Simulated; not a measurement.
## PbS (Galena, Fm-3m): optical mode 2 T1u, moving along [001] against strain, fitted and tested on a withheld row

The database entry behind the starting cell differs from later determinations by our own check (about 0.1 % short), so it need not match the best structure at ambient conditions.

System: PbS (Galena, Fm-3m), 1 S and 1 Pb in the cell. From the study “PbS (Galena, Fm-3m): modes against uniaxial strain along [110]”.

Method: DFT PBE, scalar-relativistic, plane waves, PAW; PAW set soft_1. Settings shared by all rows: cutoff 420 eV. These are harmonic frequencies at zero temperature: anharmonic shifts, linewidths and thermal expansion are left out. Spin-orbit coupling is left out, which can matter for the heavy elements here. Only the zone centre was solved, so an instability at another wavevector cannot show here.

Without the LO-TO term; optical modes are counted from below at rest and tracked from member to member by their patterns, and modes that stay within 0.3 cm⁻¹ of each other stand once; labels, where given, are those at rest; imaginary frequencies occur in the series; the edges not held and the atoms are relaxed in each cell.

The table, with one value held back:

```tsv
strain (%)	optical mode 2 T1u, moving along [001] (cm⁻¹)
-4	37.76
-3	?
-2	40.97
-1	42.15
0	43.09
1	43.84
2	44.37
3	44.62
4	44.72
```

Fit the rows given and predict the optical mode 2 T1u, moving along [001] at strain = -3 %.

**Law.** A mode that keeps its pattern shifts smoothly with strain, linearly at first; a cubic holds the slope and its change. In symbols, ω = c0 + c1 x + c2 x² + c3 x³, x in %, with optical mode 2 T1u, moving along [001] in cm⁻¹.

**Fit.** Least squares on 8 rows gives c0 = 43.1147, c1 = 0.84088, c2 = -0.11703 and c3 = 0.0017876.

```tsv
strain (%)	computed	fit	computed − fit
-4	37.76	37.764	-0.004
-2	40.97	40.951	0.019
-1	42.15	42.155	-0.005
0	43.09	43.115	-0.025
1	43.84	43.840	0.000
2	44.37	44.343	0.027
3	44.62	44.632	-0.012
4	44.72	44.720	0.000
```

At zero strain the mode shifts by 0.841 cm⁻¹, or 1.95 %, for each percent of strain.

**Prediction.** At strain = -3 % the law predicts 39.491 cm⁻¹. The computed value is 39.52 cm⁻¹, 0.029 above the prediction (0.1 % of it). The row lies between fitted rows, so this is an interpolation. The miss is 1.9 times the rms residual of the fit, 0.016.

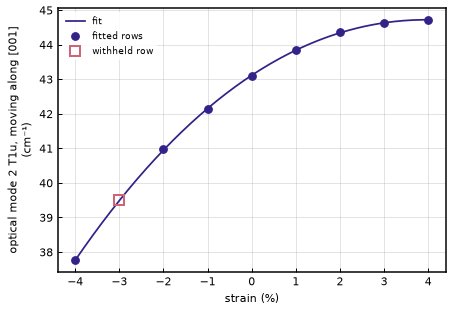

The rows, the fitted law and the withheld row.

Measured cost of this study's runs, whether or not they are used above (PBE, PbS, 2 atoms, cutoff 420 eV), all on 4 threads of Intel Xeon at 2.50GHz (Skylake/Cascade Lake), shared host:

| run | k-mesh | runs | wall time |
| --- | --- | --- | --- |
| cell relaxation | 10×10×10 | 1 | 7.2 s |
| cell relaxation | 16×16×16 | 9 | 8.8 to 80 s each |
| DFPT phonons | 16×16×16 | 9 | 2.5 to 3.2 min each |

[Logs are printed without paths, hosts, clocks, repeated set-up lines and the standing remarks that a program may print on its own settings, such as how far it seeks lower states.]

[Hosts, paths, dates, database ids (printed as entryN), source tags and the programs' standing remarks are cut or masked in the printed files.]
